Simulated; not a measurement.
**CH4+ (doublet): one geometry, many settings at distance C1–H4 = 1.802 Å**

Aim: run CH4+ (doublet) at one geometry under a spread of methods and options, and see what each costs and gives.

The runs use an electronic-structure code, Gaussian basis; the settings change from run to run.

19 further runs of the same task are left out: 16 that didn't finish, 3 set aside as unsound or not needed. Runs told in other sessions of the task aren't counted.

### Step 1. What is computed

The geometry derives from a PBE0/def2-TZVP stationary point (not a proven minimum). One bond is set to the value named and the two fragments are kept rigid.

5 atoms, charge 1, spin multiplicity 2.

Atoms are counted from 1 here; the program's logs count them from 0.

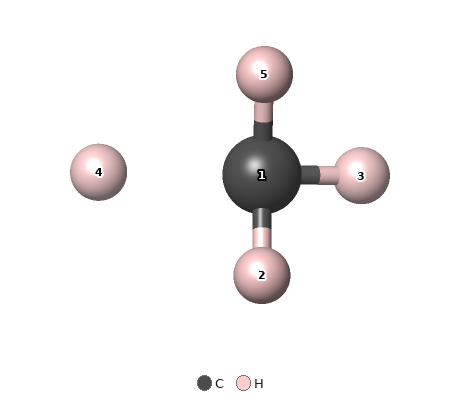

The structure; carbon dark grey, hydrogen pink; atoms are numbered from 1 in the order of the file.

### Step 2. MRCISD+Q(3,2)/def2-SVP

Contents of in.yaml:

```yaml
crystal:
  periodic: [false, false, false]
  atoms:
    - {symbol: C, position_ang: [0.013850, -0.028534, 0.028789]}
    - {symbol: H, position_ang: [0.378500, 0.721458, 0.776769]}
    - {symbol: H, position_ang: [-0.360349, -0.773578, 0.776998]}
    - {symbol: H, position_ang: [-0.568815, 1.171834, -1.182335]}
    - {symbol: H, position_ang: [0.385620, -0.779706, -0.714487]}
basis:
  gaussian: {orbitals: def2-SVP}
total_charge: 1
magnetization: {spin_polarized: false, initial_magnetization: 1}
correlation: {method: fic_mrcisd_q, electrons: outside_noble_gas, active_space: {window: {electrons: 3, orbitals: 2}}}
accuracy: high
```

On the command line:

```console
$ dft run in.yaml --threads 1 --pin off --events-out ev --progress --plain --max-ram 2393MiB
```

Output, shortened:

```text
Functional definition: HF
  name "HF"
  cite "Fock, Z. Phys. 61, 126 (1930) doi:10.1007/BF01340294"
  parent pbe
[...]
752 factors; integrals over basis functions are off by at most 3.0e-9 eV
[...]
mean field -1079.12762786 eV, -39.6572088649 hartree, gradient 2.6e-8 eV, S^2 0.750000; 1 other end points of the search recorded, 0 dependent functions left out
reference -1079.12762786 eV, -39.6572088649 hartree; 5, 4 occupied and 29, 30 virtual orbitals, 752 factors
state -1079.12762786 eV, -39.6572088649 hartree
contracted CI cycle   1: correlation 0.00000000 eV, 0.0000000000 hartree, residual 1.77e1 eV
contracted CI cycle   2: correlation -3.84576043 eV, -0.1413290889 hartree, residual 2.66e0 eV
contracted CI cycle   3: correlation -3.97377190 eV, -0.1460334240 hartree, residual 8.01e-1 eV
contracted CI cycle   4: correlation -3.98710660 eV, -0.1465234649 hartree, residual 2.86e-1 eV
contracted CI cycle   5: correlation -3.98911885 eV, -0.1465974137 hartree, residual 1.28e-1 eV
contracted CI cycle   6: correlation -3.98944193 eV, -0.1466092867 hartree, residual 5.20e-2 eV
contracted CI cycle   7: correlation -3.98948902 eV, -0.1466110174 hartree, residual 1.83e-2 eV
contracted CI cycle   8: correlation -3.98949506 eV, -0.1466112393 hartree, residual 5.48e-3 eV
contracted CI cycle   9: correlation -3.98949556 eV, -0.1466112577 hartree, residual 1.70e-3 eV
contracted CI cycle  10: correlation -3.98949561 eV, -0.1466112596 hartree, residual 5.97e-4 eV
contracted CI cycle  11: correlation -3.98949562 eV, -0.1466112598 hartree, residual 1.94e-4 eV
contracted CI cycle  12: correlation -3.98949562 eV, -0.1466112599 hartree, residual 6.65e-5 eV
contracted CI cycle  13: correlation -3.98949562 eV, -0.1466112599 hartree, residual 2.35e-5 eV
contracted CI cycle  14: correlation -3.98949562 eV, -0.1466112599 hartree, residual 9.17e-6 eV
contracted CI cycle  15: correlation -3.98949562 eV, -0.1466112599 hartree, residual 3.47e-6 eV
contracted CI cycle  16: correlation -3.98949562 eV, -0.1466112599 hartree, residual 1.06e-6 eV
state -1079.12762786 eV, -39.6572088649 hartree; corrected -1083.40067654 eV, -39.8142405077 hartree
WARN: 1 active orbitals are nearly empty or full. The corrections depend on them more than the energy does, and are more stable in an active space without them
Total energy: -1083.40067654 eV, -39.8142405077 hartree
```

It took 0.78 s on 1 thread of Arm Neoverse V1, shared host.

From the report: 2 determinants; active occupations 2.00, 1.00. The report marks this result as in doubt.

### Step 3. NEVPT2(3,3)/6-31G

in.yaml, as its differences from that of step 2:

```diff
@@ -9,6 +9,6 @@
 basis:
-  gaussian: {orbitals: def2-SVP}
+  gaussian: {orbitals: 6-31G, point_charges: [{charge: -1.00, position_ang: [4.825, -0.122, -0.454]}]}
 total_charge: 1
 magnetization: {spin_polarized: false, initial_magnetization: 1}
-correlation: {method: fic_mrcisd_q, electrons: outside_noble_gas, active_space: {window: {electrons: 3, orbitals: 2}}}
-accuracy: high
+correlation: {method: sc_nevpt2, electrons: valence, active_space: {window: {electrons: 3, orbitals: 3}, states: [{multiplicity: 2, weights: [1, 1]}, {multiplicity: 4, weights: [1]}], root: 0}}
+output: {forces: true}
```

The command is unchanged.

Output, shortened:

```text
Functional definition: HF
  name "HF"
  cite "Fock, Z. Phys. 61, 126 (1930) doi:10.1007/BF01340294"
  parent pbe
[...]
390 factors; integrals over basis functions are off by at most 2.5e-7 eV
[...]
mean field -1082.21695713 eV, -39.7707396215 hartree, gradient 1.9e-6 eV, S^2 0.750000; 1 other end points of the search recorded, 0 dependent functions left out
reference -1082.21695713 eV, -39.7707396215 hartree; 5, 4 occupied and 12, 13 virtual orbitals, 390 factors
state -1082.54053594 eV, -39.7826309234 hartree
state -1080.16403915 eV, -39.6952962771 hartree
state -1082.54053594 eV, -39.7826309234 hartree; corrected -1084.63046159 eV, -39.8594342744 hartree
state -1080.16403915 eV, -39.6952962771 hartree; corrected -1082.13055364 eV, -39.7675643517 hartree
state -1078.11076510 eV, -39.6198398476 hartree
state -1078.11076510 eV, -39.6198398476 hartree; corrected -1079.85253568 eV, -39.6838487360 hartree
[...]
Total energy: -1084.63046159 eV, -39.8594342744 hartree
Atom 0 at     0.013850    -0.028534     0.028789 Å, force     0.497067    -0.736591     0.780562 eV/Å
Atom 1 at     0.378500     0.721458     0.776769 Å, force     0.199500     0.697688    -1.436412 eV/Å
Atom 2 at    -0.360349    -0.773578     0.776998 Å, force    -1.077612     0.267413    -0.290497 eV/Å
Atom 3 at    -0.568815     1.171834    -1.182335 Å, force     0.706917    -1.643525     1.641372 eV/Å
Atom 4 at     0.385620    -0.779706    -0.714487 Å, force     0.230278     1.405548    -0.743223 eV/Å
Dipole moment:    -0.040964     0.105217    -0.116091 e Å
```

Run time: 0.24 s. Hardware: 1 thread of Arm Neoverse V1, shared host.

From the report: 9 determinants; active occupations (of the averaged states) 1.37, 1.18, 0.46.

### Step 4. NEVPT4(SD)(9,6)/6-31G*

Contents of in.yaml:

```yaml
crystal:
  periodic: [false, false, false]
  atoms:
    - {symbol: C, position_ang: [0.013850, -0.028534, 0.028789]}
    - {symbol: H, position_ang: [0.378500, 0.721458, 0.776769]}
    - {symbol: H, position_ang: [-0.360349, -0.773578, 0.776998]}
    - {symbol: H, position_ang: [-0.568815, 1.171834, -1.182335]}
    - {symbol: H, position_ang: [0.385620, -0.779706, -0.714487]}
basis:
  gaussian: {orbitals: "6-31G*"}
total_charge: 1
magnetization: {spin_polarized: false, initial_magnetization: 1}
correlation: {method: fic_nevpt4_sd, electrons: all, active_space: {window: {electrons: 9, orbitals: 6}}}
```

The command is unchanged.

Output, shortened:

```text
Functional definition: HF
  name "HF"
  cite "Fock, Z. Phys. 61, 126 (1930) doi:10.1007/BF01340294"
  parent pbe
[...]
270 factors; integrals over basis functions are off by at most 6.9e-4 eV
[...]
mean field -1079.76347677 eV, -39.6805758814 hartree, gradient 2.8e-6 eV, S^2 0.750000; 1 other end points of the search recorded, 0 dependent functions left out
reference -1079.76347677 eV, -39.6805758814 hartree; 5, 4 occupied and 18, 19 virtual orbitals, 270 factors
state -1080.27010489 eV, -39.6991941212 hartree
state -1080.27010489 eV, -39.6991941212 hartree; corrected -1083.49297310 eV, -39.8176323436 hartree
state -1080.25733720 eV, -39.6987249175 hartree
state -1080.25733720 eV, -39.6987249175 hartree; corrected -1083.69349219 eV, -39.8250012842 hartree
state -1080.25733720 eV, -39.6987249175 hartree; corrected -1083.69349219 eV, -39.8250012842 hartree
WARN: the results are in doubt because another end's mean lies 0.013 eV lower, and its corrected mean 0.201 eV higher
Total energy: -1083.69349219 eV, -39.8250012842 hartree
In doubt: another end's mean lies 0.013 eV lower, and its corrected mean 0.201 eV higher
```

It took 0.63 s on 1 thread of Arm Neoverse V1, shared host.

From the report: 55 determinants; active occupations 2.00, 2.00, 2.00, 1.95, 1.00, 0.06. Mind the lines of doubt at the end of the log.

### Step 5. NEVPT2(5,5)/cc-pVDZ

in.yaml, as its differences from that of step 4:

```diff
@@ -9,5 +9,5 @@
 basis:
-  gaussian: {orbitals: "6-31G*"}
+  gaussian: {orbitals: cc-pVDZ}
 total_charge: 1
 magnetization: {spin_polarized: false, initial_magnetization: 1}
-correlation: {method: fic_nevpt4_sd, electrons: all, active_space: {window: {electrons: 9, orbitals: 6}}}
+correlation: {method: sc_nevpt2, electrons: all, active_space: {window: {electrons: 5, orbitals: 5}, states: [{multiplicity: 2, weights: [1, 1, 1]}, {multiplicity: 4, weights: [1]}]}}
```

Same command.

Output, shortened:

```text
Functional definition: HF
  name "HF"
  cite "Fock, Z. Phys. 61, 126 (1930) doi:10.1007/BF01340294"
  parent pbe
[...]
634 factors; integrals over basis functions are off by at most 1.8e-7 eV
[...]
mean field -1080.03437560 eV, -39.6905312296 hartree, gradient 4.0e-6 eV, S^2 0.750000; 1 other end points of the search recorded, 0 dependent functions left out
reference -1080.03437560 eV, -39.6905312296 hartree; 5, 4 occupied and 29, 30 virtual orbitals, 634 factors
state -1080.78129883 eV, -39.7179801522 hartree
state -1078.45860912 eV, -39.6326228798 hartree
state -1076.07825053 eV, -39.5451463150 hartree
state -1080.78129883 eV, -39.7179801522 hartree; corrected -1083.74615357 eV, -39.8269365540 hartree
state -1078.45860912 eV, -39.6326228798 hartree; corrected -1081.26270271 eV, -39.7356714185 hartree
state -1076.07825053 eV, -39.5451463150 hartree; corrected -1079.08772659 eV, -39.6557425203 hartree
state -1076.30944288 eV, -39.5536424772 hartree
state -1076.30944288 eV, -39.5536424772 hartree; corrected -1078.87782461 eV, -39.6480287649 hartree
Total energy: -1080.74360187 eV, -39.7165948144 hartree
```

It took 0.93 s on 1 thread of Arm Neoverse V1, shared host.

From the report: 100 determinants; active occupations (of the averaged states) 1.98, 1.40, 1.03, 0.57, 0.02.

### Step 6. CCSDT(Q)/STO-3G

Contents of in.yaml:

```yaml
crystal:
  periodic: [false, false, false]
  atoms:
    - {symbol: C, position_ang: [0.013850, -0.028534, 0.028789]}
    - {symbol: H, position_ang: [0.378500, 0.721458, 0.776769]}
    - {symbol: H, position_ang: [-0.360349, -0.773578, 0.776998]}
    - {symbol: H, position_ang: [-0.568815, 1.171834, -1.182335]}
    - {symbol: H, position_ang: [0.385620, -0.779706, -0.714487]}
basis:
  gaussian: {orbitals: STO-3G}
total_charge: 1
magnetization: {spin_polarized: true, initial_magnetization: 1}
hamiltonian: {xc: {name: PBE0}}
correlation: {method: ccsdt_q, electrons: valence}
accuracy: high
```

Same command.

Output, shortened:

```text
Functional definition: PBE0
  name "PBE0"
  cite "Adamo & Barone, J. Chem. Phys. 110, 6158 (1999) doi:10.1063/1.478522"
  cite "Perdew, Burke & Ernzerhof, Phys. Rev. Lett. 77, 3865 (1996) doi:10.1103/PhysRevLett.77.3865"
  parent pbe
[...]
125 factors; integrals over basis functions are off by at most 5.8e-9 eV
[...]
mean field -1073.52420454 eV, -39.4512868559 hartree, gradient 3.5e-8 eV, S^2 0.775699; 0 other end points of the search recorded, 0 dependent functions left out
1 core orbitals not correlated: weight in the atoms' cores, before any rotation towards them, 1.000 or more for the frozen orbitals, at most 0.000 for the correlated occupied ones
reference -1066.88661716 eV, -39.2073600189 hartree; 4, 3 occupied and 4, 5 virtual orbitals, 125 factors
second order -1.50308572 eV of doubles, -0.05537173 eV of singles
cycle   1  -1.96823759 eV  change   -4.1e-1 eV  update   5.7e-2
[...]
cycle  25  -2.26615905 eV  change   5.7e-10 eV  update  4.0e-10
perturbative correction -0.00242183 eV, -0.0000890007 hartree
Total energy: -1069.15519804 eV, -39.2907288284 hartree
```

It took 2.5 s on 1 thread of Arm Neoverse V1, shared host.

From the report: ⟨S²⟩ of the determinant 0.776 (pure doublet: 0.75); correlation -2.2686 eV; T1 0.023; largest double amplitude 0.11. The orbitals are Kohn-Sham ones, so correlation energy and T1 don't compare with those on Hartree-Fock orbitals.

### Step 7. NEVPT2(1,9)/6-31G

in.yaml, as its differences from that of step 6:

```diff
@@ -9,7 +9,5 @@
 basis:
-  gaussian: {orbitals: STO-3G}
+  gaussian: {orbitals: 6-31G, point_charges: [{charge: 0.50, position_ang: [5.232, 0.895, -0.621]}]}
 total_charge: 1
-magnetization: {spin_polarized: true, initial_magnetization: 1}
-hamiltonian: {xc: {name: PBE0}}
-correlation: {method: ccsdt_q, electrons: valence}
-accuracy: high
+magnetization: {spin_polarized: false, initial_magnetization: 1}
+correlation: {method: sc_nevpt2, electrons: outside_noble_gas, active_space: {window: {electrons: 1, orbitals: 9}, states: [{multiplicity: 2, weights: [1, 1, 1, 0.5]}]}}
```

Same command.

Output, shortened:

```text
Functional definition: HF
  name "HF"
  cite "Fock, Z. Phys. 61, 126 (1930) doi:10.1007/BF01340294"
  parent pbe
[...]
390 factors; integrals over basis functions are off by at most 2.5e-7 eV
[...]
mean field -1078.07542914 eV, -39.6185412751 hartree, gradient 2.8e-6 eV, S^2 0.750000; 1 other end points of the search recorded, 0 dependent functions left out
reference -1078.07542914 eV, -39.6185412751 hartree; 5, 4 occupied and 12, 13 virtual orbitals, 390 factors
state -1077.83317182 eV, -39.6096384828 hartree
state -1072.74546644 eV, -39.4226687587 hartree
state -1066.88992211 eV, -39.2074814735 hartree
state -1064.66811227 eV, -39.1258314679 hartree
state -1077.83317182 eV, -39.6096384828 hartree; corrected -1080.16824402 eV, -39.6954508035 hartree
state -1072.74546644 eV, -39.4226687587 hartree; corrected -1075.30861277 eV, -39.5168626489 hartree
state -1066.88992211 eV, -39.2074814735 hartree; corrected -1069.19557531 eV, -39.2922126659 hartree
state -1064.66811227 eV, -39.1258314679 hartree; corrected -1067.03083649 eV, -39.2126599814 hartree
WARN: 5 active orbitals are nearly empty or full. The corrections depend on them more than the energy does, and are more stable in an active space without them
Total energy: -1073.76795724 eV, -39.4602446026 hartree
```

Run time: 0.57 s. Hardware: 1 thread of Arm Neoverse V1, shared host.

From the report: 9 determinants; active occupations (of the averaged states) 0.29, 0.29, 0.29, 0.14, 0.00, 0.00, 0.00, 0.00, 0.00. The report marks this result as in doubt.

### Step 8. NEVPT4(SD)(3,6)/6-31G

Contents of in.yaml:

```yaml
crystal:
  periodic: [false, false, false]
  atoms:
    - {symbol: C, position_ang: [0.013850, -0.028534, 0.028789]}
    - {symbol: H, position_ang: [0.378500, 0.721458, 0.776769]}
    - {symbol: H, position_ang: [-0.360349, -0.773578, 0.776998]}
    - {symbol: H, position_ang: [-0.568815, 1.171834, -1.182335]}
    - {symbol: H, position_ang: [0.385620, -0.779706, -0.714487]}
basis:
  gaussian: {orbitals: 6-31G}
total_charge: 1
magnetization: {spin_polarized: false, initial_magnetization: 1}
correlation: {method: fic_nevpt4_sd, electrons: outside_noble_gas, active_space: {window: {electrons: 3, orbitals: 6}}}
scf: {lower_state_search: light}
```

Same command.

Output:

```text
Functional definition: HF
  name "HF"
  cite "Fock, Z. Phys. 61, 126 (1930) doi:10.1007/BF01340294"
  parent pbe
  exchange = exact_x
  correlation = 0
255 factors; integrals over basis functions are off by at most 2.6e-4 eV
mean field evaluation 1: about -1077.4154 eV, gradient 2.1e1 eV
mean field evaluation 2: about -1077.4135 eV, gradient 2.1e1 eV
mean field evaluation 4: about -1079.1969 eV, gradient 1.5e0 eV
mean field evaluation 8: about -1079.3617 eV, gradient 3.0e-1 eV
mean field evaluation 16: about -1072.9002 eV, gradient 2.2e1 eV
mean field -1079.36706683 eV, -39.6660080846 hartree, gradient 4.3e-6 eV, S^2 0.750000; 1 other end points of the search recorded, 0 dependent functions left out
reference -1079.36706683 eV, -39.6660080846 hartree; 5, 4 occupied and 12, 13 virtual orbitals, 255 factors
state -1080.24132853 eV, -39.6981366097 hartree
state -1080.24132853 eV, -39.6981366097 hartree; corrected -1082.27630526 eV, -39.7729206250 hartree
Total energy: -1082.27630526 eV, -39.7729206250 hartree
```

It took 0.93 s on 1 thread of Arm Neoverse V1, shared host.

From the report: 90 determinants; active occupations 1.94, 0.99, 0.04, 0.02, 0.00, 0.00.

### Step 9. BCCD on ROHF/6-31++G**

in.yaml, as its differences from that of step 8:

```diff
@@ -9,6 +9,6 @@
 basis:
-  gaussian: {orbitals: 6-31G}
+  gaussian: {orbitals: "6-31++G**"}
 total_charge: 1
 magnetization: {spin_polarized: false, initial_magnetization: 1}
-correlation: {method: fic_nevpt4_sd, electrons: outside_noble_gas, active_space: {window: {electrons: 3, orbitals: 6}}}
-scf: {lower_state_search: light}
+correlation: {method: bccd, electrons: valence}
+output: {forces: true}
```

Launched as before.

Output, shortened:

```text
Functional definition: HF
  name "HF"
  cite "Fock, Z. Phys. 61, 126 (1930) doi:10.1007/BF01340294"
  parent pbe
[...]
399 factors; integrals over basis functions are off by at most 1.1e-3 eV
[...]
mean field -1079.98160694 eV, -39.6885920173 hartree, gradient 9.4e-6 eV, S^2 0.750000; 1 other end points of the search recorded, 0 dependent functions left out
1 core orbitals not correlated: weight in the atoms' cores, before any rotation towards them, 1.000 or more for the frozen orbitals, at most 0.000 for the correlated occupied ones
reference -1079.98160694 eV, -39.6885920173 hartree; 4, 3 occupied and 38, 39 virtual orbitals, 399 factors
second order -3.47433130 eV of doubles, -0.04392456 eV of singles
cycle   1  -4.00672625 eV  change   -4.9e-1 eV  update   6.0e-2
[...]
cycle  16  -4.30274766 eV  change    1.0e-6 eV  update   7.7e-7
[...]
Total energy: -1084.28435461 eV, -39.8467150774 hartree
Atom 0 at     0.013850    -0.028534     0.028789 Å, force     0.540611    -0.787465     0.795278 eV/Å
Atom 1 at     0.378500     0.721458     0.776769 Å, force     0.007403     0.462389    -1.534330 eV/Å
Atom 2 at    -0.360349    -0.773578     0.776998 Å, force    -1.133124     0.512741    -0.521557 eV/Å
Atom 3 at    -0.568815     1.171834    -1.182335 Å, force     0.582777    -1.718922     1.733125 eV/Å
Atom 4 at     0.385620    -0.779706    -0.714487 Å, force     0.002333     1.531257    -0.472516 eV/Å
Dipole moment:    -0.094600     0.163291    -0.164828 e Å
```

Wall time 2.6 s (1 thread of Arm Neoverse V1, shared host).

From the report: correlation -4.3027 eV; largest double amplitude 0.09.

### Step 10. CCSDT(Q) on ROHF/STO-3G

in.yaml, as its differences from that of step 9:

```diff
@@ -9,6 +9,8 @@
 basis:
-  gaussian: {orbitals: "6-31++G**"}
+  gaussian: {orbitals: STO-3G, point_charges: [{charge: -0.50, position_ang: [5.124, -0.310, -0.297]}]}
 total_charge: 1
 magnetization: {spin_polarized: false, initial_magnetization: 1}
-correlation: {method: bccd, electrons: valence}
+correlation: {method: ccsdt_q, electrons: outside_noble_gas}
+accuracy: high
+scf: {lower_state_search: off}
 output: {forces: true}
```

Launched as before.

Output, shortened:

```text
Functional definition: HF
  name "HF"
  cite "Fock, Z. Phys. 61, 126 (1930) doi:10.1007/BF01340294"
  parent pbe
[...]
125 factors; integrals over basis functions are off by at most 8.5e-9 eV
[...]
mean field -1068.28309957 eV, -39.2586798009 hartree, gradient 2.2e-8 eV, S^2 0.750000; 0 other end points of the search recorded, 0 dependent functions left out
1 core orbitals not correlated: weight in the atoms' cores, before any rotation towards them, 1.000 or more for the frozen orbitals, at most 0.000 for the correlated occupied ones
reference -1068.28309957 eV, -39.2586798009 hartree; 4, 3 occupied and 4, 5 virtual orbitals, 125 factors
second order -1.39885728 eV of doubles, -0.03395269 eV of singles
cycle   1  -1.83035590 eV  change   -4.0e-1 eV  update   5.8e-2
[...]
cycle  26  -2.22403943 eV  change  -5.0e-11 eV  update  1.6e-10
perturbative correction -0.00267592 eV, -0.0000983382 hartree
[...]
Total energy: -1070.50981492 eV, -39.3405100806 hartree
Atom 0 at     0.013850    -0.028534     0.028789 Å, force    -0.157727     0.193207    -0.182776 eV/Å
Atom 1 at     0.378500     0.721458     0.776769 Å, force     0.782628     1.651433    -0.747008 eV/Å
Atom 2 at    -0.360349    -0.773578     0.776998 Å, force    -1.907624    -0.492822     0.481023 eV/Å
Atom 3 at    -0.568815     1.171834    -1.182335 Å, force     0.731221    -2.094089     2.104902 eV/Å
Atom 4 at     0.385620    -0.779706    -0.714487 Å, force     0.799335     0.726957    -1.667464 eV/Å
Dipole moment:    -0.089924     0.138103    -0.142492 e Å
Checks for a lower state left out: starts, cluster_reference, orbital_swaps, neighbouring_geometries, increment
```

It took 3.9 s on 1 thread of Arm Neoverse V1, shared host.

From the report: correlation -2.2267 eV; T1 0.065; largest double amplitude 0.10.

### Step 11. The runs in one table

Where basis and cores are those of an earlier FCI/6-31G run (-1082.3525 eV), and the records show the same count of frozen orbitals and kind of state, the miss against it is given; a blank cell means that this couldn't be shown. † marks a result that the program doubts.

```csv
level,correlated,functions,energy (eV),from FCI (meV),time
"MRCISD+Q(3,2)/def2-SVP †",outside noble gas,34,-1083.4007,,0.78 s
"NEVPT2(3,3)/6-31G (lowest root of an average, beside a point charge)",valence,17,-1084.6305,,0.24 s
"NEVPT4(SD)(9,6)/6-31G* †",all,23,-1083.6935,,0.63 s
"NEVPT2(5,5)/cc-pVDZ (mean of several states)",all,34,-1080.7436,,0.93 s
CCSDT(Q)/STO-3G (on PBE0 orbitals),valence,9,-1069.1552,,2.5 s
"NEVPT2(1,9)/6-31G (mean of several states, beside a point charge) †",outside noble gas,17,-1073.7680,,0.57 s
"NEVPT4(SD)(3,6)/6-31G",outside noble gas,17,-1082.2763,76.2,0.93 s
BCCD on ROHF/6-31++G**,valence,43,-1084.2844,,2.6 s
CCSDT(Q) on ROHF/STO-3G (beside a point charge),outside noble gas,9,-1070.5098,,3.9 s
```

### Step 12. Outcome

| quantity | value |
| --- | --- |
| runs | 9 |
| quickest | NEVPT2(3,3)/6-31G (lowest root of an average, beside a point charge), 0.24 s |
| slowest | CCSDT(Q) on ROHF/STO-3G (beside a point charge), 3.9 s |

Total energies in different bases, with other cores or another treatment of relativity can't be set against each other. CCSDT(Q) on ROHF/STO-3G (beside a point charge) took 16 times as long as NEVPT2(3,3)/6-31G (lowest root of an average, beside a point charge); the jobs differ in more than the method.
